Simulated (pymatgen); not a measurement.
# Diffraction lines of FeSb₂

FeSb₂ in the orthorhombic space group Pnnm; a = 5.823 Å, b = 6.523 Å and c = 3.194 Å. This is a computed pattern, not a measured one: kinematic X-ray intensities for Cu Kα₁ radiation (1.5406 Å) from 5° to 75°, with B factors of 0.5 to 0.8 Å² and neutral spherical atoms. Lines under 1 % of the strongest are left out.

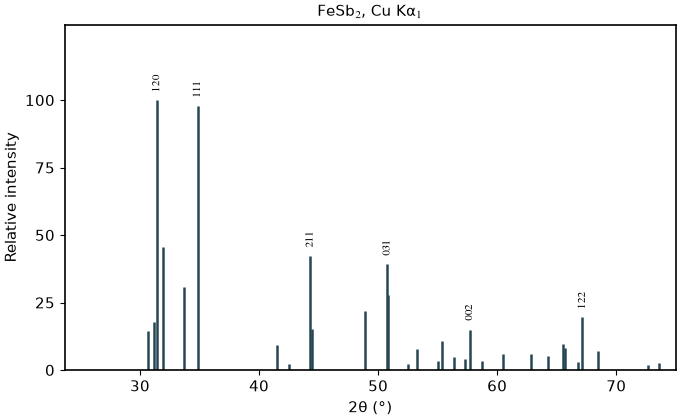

The highest line, (120), stands at 2θ = 31.41° (d = 2.845 Å). The next strongest, (111) at 34.84°, reaches 98 % of it. Beyond 54° no line exceeds 20 %; atomic scattering factors for X-rays fall with angle. (031) and (221) lie only 0.04° apart near 50.8°, so a laboratory diffractometer would show them as one peak.

The nine strongest lines:

| 2θ (°) | d (Å) | hkl | planes | relative intensity |
| --- | --- | --- | --- | --- |
| 31.41 | 2.845 | 120 | 4 | 100 |
| 31.93 | 2.800 | 101 | 4 | 46 |
| 33.68 | 2.659 | 210 | 4 | 31 |
| 34.84 | 2.573 | 111 | 8 | 98 |
| 44.29 | 2.043 | 211 | 8 | 42 |
| 48.92 | 1.860 | 310 | 4 | 22 |
| 50.75 | 1.797 | 031 | 4 | 39 |
| 50.79 | 1.796 | 221 | 8 | 28 |
| 67.16 | 1.393 | 122 | 8 | 20 |

The run (pymatgen, X-ray powder pattern, FeSb2) took 1.2 s on 1 thread of Arm Neoverse V2, shared host.
